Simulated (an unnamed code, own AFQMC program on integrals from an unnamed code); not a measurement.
# BGeH (triplet): quantum Monte Carlo beside coupled cluster at angle Ge1–B2–H3 = 86.3°, cc-pVDZ

How near does AFQMC come to the top of the ladder for BGeH (triplet)?

Program: unnamed code, Gaussian basis, and an in-house AFQMC program on its integrals; all values are calculated. Level of theory: cc-pVDZ, frozen cores. These are calculated values, not measurements.

Plan: PBE (unrestricted); r2SCAN (unrestricted); PBE0 (unrestricted); B3LYP (unrestricted); wB97M-V (unrestricted); B2PLYP (unrestricted); CCSD(T) on ROHF; CCSDT(Q) on ROHF; Phaseless AFQMC, CISD trial on ROHF; Phaseless AFQMC, single-determinant trial on ROHF; Free-projection AFQMC, CISD trial on ROHF; CCSD(T) on UHF; CCSDT(Q) on UHF; Phaseless AFQMC, CISD trial on UHF; Phaseless AFQMC, single-determinant trial on UHF; Free-projection AFQMC, CISD trial on UHF.

8 further runs of the same task are left out: 8 that didn't finish.

### Step 1. The geometry

The geometry derives from a PBE0/def2-TZVP stationary point (not a proven minimum). One angle is set to the value named; bond lengths are kept. No spin-orbit coupling is included. The filled d shell of Ge may be among the frozen orbitals whatever the setting's name suggests; the logs give the count.

3 atoms, charge 0, spin multiplicity 3.

Atoms are counted from 1 here; the program's logs count them from 0.

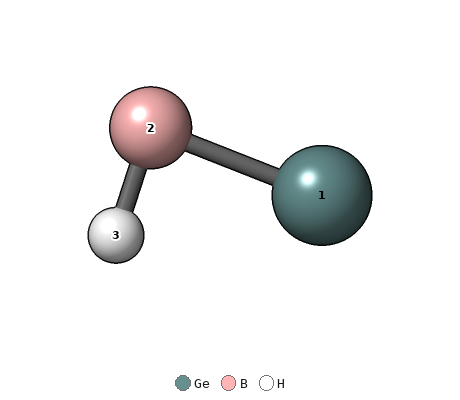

The structure; germanium teal, boron pink, hydrogen white; atoms are numbered from 1 in the order of the file.

Geometry (Å):

```xyz
3
BGeH
Ge    0.1877    0.0000    0.1954
B    -1.2278    0.0000   -1.1316
H    -0.3607    0.0000   -1.9445
```

### Step 2. PBE (unrestricted)

in.yaml reads:

```yaml
crystal:
  periodic: [false, false, false]
  atoms:
    - {symbol: Ge, position_ang: [0.187746, 0.000000, 0.195398]}
    - {symbol: B, position_ang: [-1.227847, 0.000000, -1.131609]}
    - {symbol: H, position_ang: [-0.360744, 0.000000, -1.944450]}
basis:
  gaussian: {orbitals: cc-pVDZ}
magnetization: {spin_polarized: true, initial_magnetization: 2}
hamiltonian: {xc: {name: PBE}}
output: {orbitals: {seedname: orbitals}}
```

Started as:

```
$ dft run in.yaml --threads 1 --pin off --events-out ev --progress --plain --max-ram 1382MiB
```

Output:

```text
Functional definition: PBE
  name "PBE"
  cite "Perdew, Burke & Ernzerhof, Phys. Rev. Lett. 77, 3865 (1996) doi:10.1103/PhysRevLett.77.3865"
  parent pbe
  parameter kappa = 0.804
  parameter beta = 0.06672455060314922
  exchange = pbe_x(kappa = kappa, mu = beta*pi^2/3)
  correlation = pbe_c(beta = beta)
587 factors; their error is unknown
mean field evaluation 1: about -57191.3757 eV, gradient 2.4e1 eV
mean field evaluation 2: about -57163.1032 eV, gradient 5.1e1 eV
mean field evaluation 4: about -57195.9088 eV, gradient 5.2e0 eV
mean field evaluation 8: about -57196.1751 eV, gradient 1.3e-1 eV
mean field evaluation 16: about -57196.1607 eV, gradient 3.6e-4 eV
mean field evaluation 32: about -57196.1607 eV, gradient 2.0e-5 eV
mean field -57196.16066545 eV, -2101.9201355053 hartree, gradient 2.0e-5 eV, S^2 2.016719; 3 other end points of the search recorded, 0 dependent functions left out
reference -57196.16069137 eV, -2101.9201364578 hartree; 20, 18 occupied and 26, 28 virtual orbitals, 587 factors
Total energy: -57196.16069137 eV, -2101.9201364578 hartree
```

Run time: 1.1 s. Hardware: 1 thread of Intel Xeon 6975P-C (Granite Rapids), shared host.

From the report: ⟨S²⟩ of the determinant 2.017 (pure triplet: 2.00).

### Step 3. r2SCAN (unrestricted)

in.yaml: that of step 2 with these lines changed.

```diff
@@ -9,3 +9,2 @@
 magnetization: {spin_polarized: true, initial_magnetization: 2}
-hamiltonian: {xc: {name: PBE}}
-output: {orbitals: {seedname: orbitals}}
+hamiltonian: {xc: {name: r2SCAN}}
```

Launched as before.

Output:

```text
Functional definition: r2SCAN
  name "r2SCAN"
  cite "Furness, Kaplan, Ning, Perdew & Sun, J. Phys. Chem. Lett. 11, 8208 (2020) doi:10.1021/acs.jpclett.0c02405"
  cite "Furness, Kaplan, Ning, Perdew & Sun, J. Phys. Chem. Lett. 11, 9248 (2020) doi:10.1021/acs.jpclett.0c03077"
  parent r2scan
  parameter k0 = 0.174
  parameter k1 = 0.065
  parameter a1 = 4.9479
  exchange = r2scan_x(k0 = k0, k1 = k1, a1 = a1)
  correlation = r2scan_c
587 factors; their error is unknown
mean field evaluation 1: about -57201.5319 eV, gradient 2.0e1 eV
mean field evaluation 2: about -57181.7172 eV, gradient 4.4e1 eV
mean field evaluation 4: about -57205.0038 eV, gradient 2.8e0 eV
mean field evaluation 8: about -57205.0861 eV, gradient 1.3e-1 eV
mean field evaluation 16: about -57205.0718 eV, gradient 7.8e-4 eV
mean field -57205.07181859 eV, -2102.2476143429 hartree, gradient 4.9e-5 eV, S^2 2.050333; 2 other end points of the search recorded, 0 dependent functions left out
reference -57205.07182772 eV, -2102.2476146784 hartree; 20, 18 occupied and 26, 28 virtual orbitals, 587 factors
Total energy: -57205.07182772 eV, -2102.2476146784 hartree
```

It took 1.7 s on 1 thread of Intel Xeon 6975P-C (Granite Rapids), shared host.

From the report: ⟨S²⟩ of the determinant 2.050 (pure triplet: 2.00).

### Step 4. PBE0 (unrestricted)

in.yaml: that of step 3 with these lines changed.

```diff
@@ -9,2 +9,3 @@
 magnetization: {spin_polarized: true, initial_magnetization: 2}
-hamiltonian: {xc: {name: r2SCAN}}
+hamiltonian: {xc: {name: PBE0}}
+output: {orbitals: {seedname: orbitals}}
```

Same command.

Output:

```text
Functional definition: PBE0
  name "PBE0"
  cite "Adamo & Barone, J. Chem. Phys. 110, 6158 (1999) doi:10.1063/1.478522"
  cite "Perdew, Burke & Ernzerhof, Phys. Rev. Lett. 77, 3865 (1996) doi:10.1103/PhysRevLett.77.3865"
  parent pbe
  parameter a = 0.25
  parameter kappa = 0.804
  parameter beta = 0.06672455060314922
  exchange = (1 - a)*pbe_x(kappa = kappa, mu = beta*pi^2/3) + a*exact_x
  correlation = pbe_c(beta = beta)
506 factors; integrals over basis functions are off by at most 7.2e-4 eV
mean field evaluation 1: about -57194.8451 eV, gradient 1.8e1 eV
mean field evaluation 2: about -57185.6805 eV, gradient 3.4e1 eV
mean field evaluation 4: about -57197.6191 eV, gradient 1.3e0 eV
mean field evaluation 8: about -57197.6834 eV, gradient 1.1e-1 eV
mean field evaluation 16: about -57197.6841 eV, gradient 5.5e-4 eV
mean field -57197.68413575 eV, -2101.9761220062 hartree, gradient 4.4e-5 eV, S^2 2.033635; 0 other end points of the search recorded, 0 dependent functions left out
reference -57197.68415530 eV, -2101.9761227246 hartree; 20, 18 occupied and 26, 28 virtual orbitals, 506 factors
Total energy: -57197.68415530 eV, -2101.9761227246 hartree
```

Wall time 0.99 s (1 thread of Intel Xeon 6975P-C (Granite Rapids), shared host).

From the report: ⟨S²⟩ of the determinant 2.034 (pure triplet: 2.00).

### Step 5. B3LYP (unrestricted)

in.yaml: that of step 4 with these lines changed.

```diff
@@ -9,3 +9,2 @@
 magnetization: {spin_polarized: true, initial_magnetization: 2}
-hamiltonian: {xc: {name: PBE0}}
-output: {orbitals: {seedname: orbitals}}
+hamiltonian: {xc: {name: B3LYP}}
```

Launched as before.

Output, shortened:

```text
Functional definition: B3LYP
  name "B3LYP"
  cite "Stephens, Devlin, Chabalowski & Frisch, J. Phys. Chem. 98, 11623 (1994) doi:10.1021/j100096a001"
  cite "Becke, Phys. Rev. A 38, 3098 (1988) doi:10.1103/PhysRevA.38.3098"
  cite "Lee, Yang & Parr, Phys. Rev. B 37, 785 (1988) doi:10.1103/PhysRevB.37.785"
  cite "Vosko, Wilk & Nusair, Can. J. Phys. 58, 1200 (1980) doi:10.1139/p80-159"
[...]
506 factors; integrals over basis functions are off by at most 7.2e-4 eV
[...]
mean field -57207.20312503 eV, -2102.3259384098 hartree, gradient 7.2e-5 eV, S^2 2.021619; 0 other end points of the search recorded, 0 dependent functions left out
reference -57207.20329884 eV, -2102.3259447973 hartree; 20, 18 occupied and 26, 28 virtual orbitals, 506 factors
Total energy: -57207.20329884 eV, -2102.3259447973 hartree
```

Run time: 1 s. Hardware: 1 thread of Intel Xeon 6975P-C (Granite Rapids), shared host.

From the report: ⟨S²⟩ of the determinant 2.022 (pure triplet: 2.00).

### Step 6. wB97M-V (unrestricted)

in.yaml: that of step 5 with these lines changed.

```diff
@@ -9,2 +9,3 @@
 magnetization: {spin_polarized: true, initial_magnetization: 2}
-hamiltonian: {xc: {name: B3LYP}}
+hamiltonian: {xc: {name: wB97M-V}}
+output: {orbitals: {seedname: orbitals}}
```

The command is unchanged.

Output, shortened:

```text
Functional definition: wB97M-V
  name "wB97M-V"
  cite "Mardirossian & Head-Gordon, J. Chem. Phys. 144, 214110 (2016) doi:10.1063/1.4952647"
  cite "Becke, J. Chem. Phys. 107, 8554 (1997) doi:10.1063/1.475007"
  cite "Vydrov & Van Voorhis, J. Chem. Phys. 133, 244103 (2010) doi:10.1063/1.3521275"
  # Of w^i u^j: cxij and so on, Table III.
[...]
  gx(w, u) = 1 - cx + cx01*u + cx10*w
  gss(w, u) = css00 + css04*u^4 + css10*w + css20*w^2 + css43*w^4*u^3
  gos(w, u) = cos00 + cos10*w + (cos20 + cos21*u)*w^2 + (cos60 + cos61*u)*w^6
[...]
      + integral(e_c_pw_mod_opposite_spin*gos(b97_w_opposite, b97_u_opposite)) + vv10(b, c)
506 factors; integrals over basis functions are off by at most 7.2e-4 eV
148 factors; integrals over basis functions are off by at most 8.9e-6 eV
[...]
mean field -57202.18936416 eV, -2102.1416860963 hartree, gradient 5.2e-5 eV, S^2 2.028964; 0 other end points of the search recorded, 0 dependent functions left out
reference -57202.18939319 eV, -2102.1416871630 hartree; 20, 18 occupied and 26, 28 virtual orbitals, 506 factors
Total energy: -57202.18939319 eV, -2102.1416871630 hartree
```

It took 3.5 s on 1 thread of Intel Xeon 6975P-C (Granite Rapids), shared host.

From the report: ⟨S²⟩ of the determinant 2.029 (pure triplet: 2.00).

### Step 7. B2PLYP (unrestricted)

in.yaml: that of step 6 with these lines changed.

```diff
@@ -9,3 +9,3 @@
 magnetization: {spin_polarized: true, initial_magnetization: 2}
-hamiltonian: {xc: {name: wB97M-V}}
-output: {orbitals: {seedname: orbitals}}
+hamiltonian: {xc: {name: B2PLYP}}
+correlation: {electrons: outside_noble_gas}
```

Launched as before.

Output, shortened:

```text
Functional definition: B2PLYP
  name "B2PLYP"
  cite "Grimme, J. Chem. Phys. 124, 034108 (2006) doi:10.1063/1.2148954"
  cite "Becke, Phys. Rev. A 38, 3098 (1988) doi:10.1103/PhysRevA.38.3098"
  cite "Lee, Yang & Parr, Phys. Rev. B 37, 785 (1988) doi:10.1103/PhysRevB.37.785"
[...]
506 factors; integrals over basis functions are off by at most 7.2e-4 eV
[...]
mean field -57192.32341755 eV, -2101.7791192458 hartree, gradient 2.7e-6 eV, S^2 2.049815; 0 other end points of the search recorded, 0 dependent functions left out
15 core orbitals not correlated: weight in the atoms' cores, before any rotation towards them, 0.999 or more for the frozen orbitals, at most 0.001 for the correlated occupied ones
reference -57192.32352919 eV, -2101.7791233487 hartree; 5, 3 occupied and 26, 28 virtual orbitals, 506 factors
second order -4.47927450 eV of doubles, -0.00000000 eV of singles
Total energy: -57193.53293331 eV, -2101.8235681301 hartree
```

Run time: 1 s. Hardware: 1 thread of Intel Xeon 6975P-C (Granite Rapids), shared host.

From the report: ⟨S²⟩ of the determinant 2.050 (pure triplet: 2.00).

### Step 8. CCSD(T) on ROHF

in.yaml: that of step 7 with these lines changed.

```diff
@@ -8,4 +8,3 @@
   gaussian: {orbitals: cc-pVDZ}
-magnetization: {spin_polarized: true, initial_magnetization: 2}
-hamiltonian: {xc: {name: B2PLYP}}
-correlation: {electrons: outside_noble_gas}
+magnetization: {spin_polarized: false, initial_magnetization: 2}
+correlation: {method: ccsd_t, electrons: outside_noble_gas, hamiltonian_folder: ham}
```

Same command.

Output, shortened:

```text
Functional definition: HF
  name "HF"
  cite "Fock, Z. Phys. 61, 126 (1930) doi:10.1007/BF01340294"
  parent pbe
[...]
506 factors; integrals over basis functions are off by at most 7.2e-4 eV
[...]
mean field -57156.72634624 eV, -2100.4709510036 hartree, gradient 1.7e-6 eV, S^2 2.000000; 7 other end points of the search recorded, 0 dependent functions left out
[...]
determinant -57156.72634624 eV, -2100.4709510036 hartree, with singles and doubles -57161.09270052 eV, -2100.6314115640 hartree
determinant -57154.99102977 eV, -2100.4071792996 hartree, with singles and doubles -57159.57916204 eV, -2100.5757900505 hartree
determinant -57154.89454217 eV, -2100.4036334458 hartree, with singles and doubles -57158.93545685 eV, -2100.5521343214 hartree
determinant -57153.67897354 eV, -2100.3589621227 hartree, with singles and doubles -57158.17786573 eV, -2100.5242933610 hartree
15 core orbitals not correlated: weight in the atoms' cores, before any rotation towards them, 1.000 or more for the frozen orbitals, at most 0.000 for the correlated occupied ones
reference -57156.72634624 eV, -2100.4709510036 hartree; 5, 3 occupied and 26, 28 virtual orbitals, 506 factors
second order -3.37287626 eV of doubles, -0.06623208 eV of singles
cycle   1  -4.36798130 eV  change   -1.6e-3 eV  update   4.7e-3
[...]
cycle  11  -4.37691160 eV  change   -5.6e-7 eV  update   3.3e-6
perturbative correction -0.18617964 eV, -0.0068419755 hartree
Total energy: -57161.28943748 eV, -2100.6386415137 hartree
```

It took 2.3 s on 1 thread of Intel Xeon 6975P-C (Granite Rapids), shared host.

From the report: correlation -4.5631 eV; T1 0.071; largest double amplitude 0.10.

This run also writes the integrals to the folder ham.

### Step 9. CCSDT(Q) on ROHF

in.yaml: that of step 8 with these lines changed.

```diff
@@ -9,2 +9,2 @@
 magnetization: {spin_polarized: false, initial_magnetization: 2}
-correlation: {method: ccsd_t, electrons: outside_noble_gas, hamiltonian_folder: ham}
+correlation: {method: ccsdt_q, electrons: outside_noble_gas}
```

The command is unchanged.

Output, shortened:

```text
Functional definition: HF
  name "HF"
  cite "Fock, Z. Phys. 61, 126 (1930) doi:10.1007/BF01340294"
  parent pbe
[...]
890 factors; integrals over basis functions are off by at most 2.5e-7 eV
[...]
mean field -57156.72640314 eV, -2100.4709530949 hartree, gradient 1.7e-6 eV, S^2 2.000000; 7 other end points of the search recorded, 0 dependent functions left out
determinant -57156.72640314 eV, -2100.4709530949 hartree, with singles and doubles -57161.09275543 eV, -2100.6314135817 hartree
determinant -57154.99109057 eV, -2100.4071815341 hartree, with singles and doubles -57159.57922107 eV, -2100.5757922200 hartree
determinant -57154.89459540 eV, -2100.4036354019 hartree, with singles and doubles -57158.93550991 eV, -2100.5521362712 hartree
determinant -57153.67904128 eV, -2100.3589646121 hartree, with singles and doubles -57158.17780237 eV, -2100.5242910328 hartree
15 core orbitals not correlated: weight in the atoms' cores, before any rotation towards them, 1.000 or more for the frozen orbitals, at most 0.000 for the correlated occupied ones
reference -57156.72640314 eV, -2100.4709530949 hartree; 5, 3 occupied and 26, 28 virtual orbitals, 890 factors
second order -3.37288541 eV of doubles, -0.06623198 eV of singles
cycle   1  -4.00428070 eV  change   -5.6e-1 eV  update   9.1e-2
[...]
cycle  23  -4.61473176 eV  change   -2.5e-7 eV  update   5.8e-7
perturbative correction -0.01369605 eV, -0.0005033207 hartree
Total energy: -57161.35483096 eV, -2100.6410446798 hartree
```

Run time: 8.5 s. Hardware: 1 thread of Intel Xeon 6975P-C (Granite Rapids), shared host; peak memory 0.25 GiB.

From the report: correlation -4.6284 eV; T1 0.079; largest double amplitude 0.13.

### Step 10. Phaseless AFQMC, CISD trial on ROHF

It reads the integrals that the CCSD(T) run on this determinant wrote.

Started as:

```
$ afqmc ham --method phaseless --trial cisd --walkers 60 --populations 1 --least-time 40 --time-step 0.005 --steps-per-block 50 --equilibration-blocks 28 --max-blocks 300 --target-error 0.00034 --factor-cut 1e-05 --start spin_pure --seed 5777 --release-times 0.24,0.51,0.99,1.62,2.4 --release-step 0.03 --release-every 4 --taylor-order 6
```

Output:

```text
orbitals 31  electrons 5 3  factors 245 of 506
reference energy -2100.47095100 Eh
CCSD correlation -0.16084847 Eh in 16 cycles, weight of the determinant in the CISD state 0.8149
energy of the start -2100.631798 Eh
 block  time / (1/Eh)  mean weight  energy / Eh
     1     0.250  1.0002  -2100.630229
     2     0.500  0.9988  -2100.630429
     3     0.750  1.0003  -2100.630883
     4     1.000  1.0010  -2100.632720
     5     1.250  1.0002  -2100.633522
     6     1.500  0.9995  -2100.634209
     7     1.750  0.9997  -2100.634338
     8     2.000  1.0001  -2100.633582
     9     2.250  1.0001  -2100.633639
    10     2.500  0.9995  -2100.634688
    17     4.250  0.9995  -2100.641231
    25     6.250  0.9999  -2100.642393
    33     8.250  0.9989  -2100.644077
    41    10.250  1.0004  -2100.636532
    49    12.250  0.9994  -2100.647316
    57    14.250  1.0005  -2100.637001
    65    16.250  0.9994  -2100.638088
    73    18.250  1.0004  -2100.640915
    81    20.250  1.0004  -2100.637497
    89    22.250  1.0002  -2100.637780
    97    24.250  0.9988  -2100.649366
   105    26.250  1.0001  -2100.635565
   113    28.250  0.9988  -2100.635177
   121    30.250  0.9992  -2100.637425
   129    32.250  0.9979  -2100.647926
   137    34.250  0.9994  -2100.648296
   145    36.250  1.0001  -2100.641067
   153    38.250  0.9995  -2100.639538
   161    40.250  0.9992  -2100.636667
   169    42.250  0.9997  -2100.633720
   177    44.250  1.0016  -2100.639524
   185    46.250  0.9990  -2100.637893
   193    48.250  1.0000  -2100.639439
   201    50.250  0.9995  -2100.646254
   209    52.250  0.9991  -2100.641184
   217    54.250  0.9991  -2100.642087
   225    56.250  1.0021  -2100.632224
   233    58.250  1.0001  -2100.640998
   241    60.250  1.0008  -2100.637205
   249    62.250  1.0002  -2100.636989
   257    64.250  1.0011  -2100.643559
   265    66.250  0.9977  -2100.646944
   273    68.250  0.9987  -2100.642031
   281    70.250  0.9987  -2100.640490
   289    72.250  1.0002  -2100.648114
   297    74.250  1.0021  -2100.644094
   305    76.250  1.0005  -2100.643355
   313    78.250  1.0001  -2100.638174
   321    80.250  0.9984  -2100.639479
blocks merged  error / Eh  count
     1  0.000279  300
     2  0.000349  150
     4  0.000424  75
     8  0.000512  37
    16  0.000509  18
    32  0.000399  9
released: time / (1/Eh)  energy / Eh  error  mean overlap
  0.24  -2100.640971  0.000518  1.0036
  0.51  -2100.640541  0.000552  1.0042
  0.99  -2100.641081  0.000492  1.0031
  1.62  -2100.640539  0.000652  1.0099
  2.40  -2100.640315  0.000625  1.0226
energy -2100.640927 +/- 0.000512 Eh
```

Energy -57161.3516 ± 0.0139 eV. Caveats: constraint bias not in the error; error above the target.

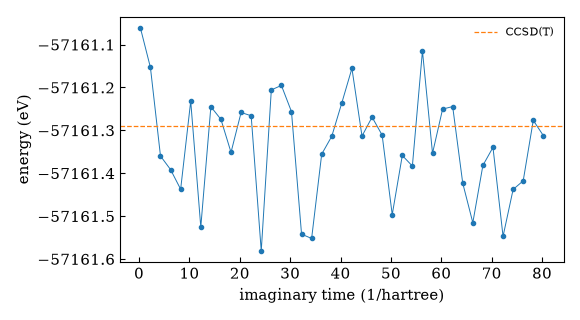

Block energies along the walk.

### Step 11. Phaseless AFQMC, single-determinant trial on ROHF

It reads the integrals that the CCSD(T) run on this determinant wrote.

Started as:

```
$ afqmc ham --method phaseless --trial hf --walkers 120 --populations 1 --least-time 40 --time-step 0.005 --steps-per-block 20 --equilibration-blocks 112 --max-blocks 600 --target-error 0.00102 --factor-cut 1e-05 --start spin_pure --seed 9446 --taylor-order 6
```

Output:

```text
orbitals 31  electrons 5 3  factors 245 of 506
reference energy -2100.47095100 Eh
CCSD correlation -0.16084847 Eh in 16 cycles, weight of the determinant in the CISD state 0.8149
energy of the start -2100.470963 Eh
 block  time / (1/Eh)  mean weight  energy / Eh
     1     0.100  0.9995  -2100.494074
     2     0.200  1.0004  -2100.512079
     3     0.300  0.9999  -2100.524508
     4     0.400  1.0019  -2100.537651
     5     0.500  1.0011  -2100.552090
     6     0.600  1.0016  -2100.560787
     7     0.700  0.9997  -2100.565077
     8     0.800  1.0006  -2100.570636
     9     0.900  1.0000  -2100.576231
    10     1.000  1.0007  -2100.577653
    18     1.800  0.9987  -2100.597091
    35     3.500  1.0001  -2100.623358
    52     5.200  0.9993  -2100.614810
    69     6.900  0.9999  -2100.623941
    86     8.600  1.0017  -2100.623264
   103    10.300  0.9999  -2100.629068
   120    12.000  1.0004  -2100.636105
   137    13.700  1.0006  -2100.640480
   154    15.400  0.9998  -2100.631635
   171    17.100  0.9998  -2100.661412
   188    18.800  0.9992  -2100.638431
   205    20.500  0.9996  -2100.655329
   222    22.200  1.0007  -2100.645165
   239    23.900  0.9995  -2100.619943
   256    25.600  0.9991  -2100.634662
   273    27.300  0.9999  -2100.621878
   290    29.000  0.9982  -2100.660058
   307    30.700  1.0012  -2100.628696
   324    32.400  0.9990  -2100.635355
   341    34.100  1.0000  -2100.625545
   358    35.800  0.9998  -2100.643047
   375    37.500  0.9988  -2100.632459
   392    39.200  1.0012  -2100.627899
   409    40.900  0.9989  -2100.636398
   426    42.600  0.9998  -2100.631100
   443    44.300  1.0006  -2100.634108
   460    46.000  1.0006  -2100.646775
   477    47.700  1.0004  -2100.644470
   494    49.400  1.0007  -2100.648096
   511    51.100  1.0001  -2100.647165
   528    52.800  1.0001  -2100.637606
   545    54.500  0.9997  -2100.636342
   562    56.200  0.9999  -2100.639318
   579    57.900  1.0027  -2100.662516
   596    59.600  1.0006  -2100.663420
   613    61.300  1.0014  -2100.639732
   630    63.000  0.9999  -2100.654800
   647    64.700  1.0002  -2100.629979
   664    66.400  0.9996  -2100.621214
   681    68.100  0.9986  -2100.637794
   698    69.800  1.0010  -2100.640987
blocks merged  error / Eh  count
     1  0.000494  600
     2  0.000663  300
     4  0.000884  150
     8  0.001148  75
    16  0.001339  37
    32  0.001461  18
    64  0.001334  9
energy -2100.640570 +/- 0.001461 Eh
```

Energy -57161.3419 ± 0.0398 eV. Caveats: constraint bias not in the error.

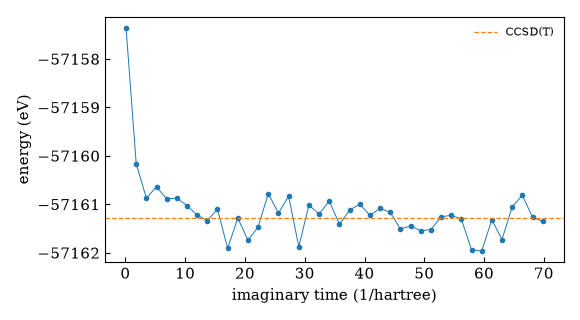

Block energies along the walk.

[end of part 1 of 2]
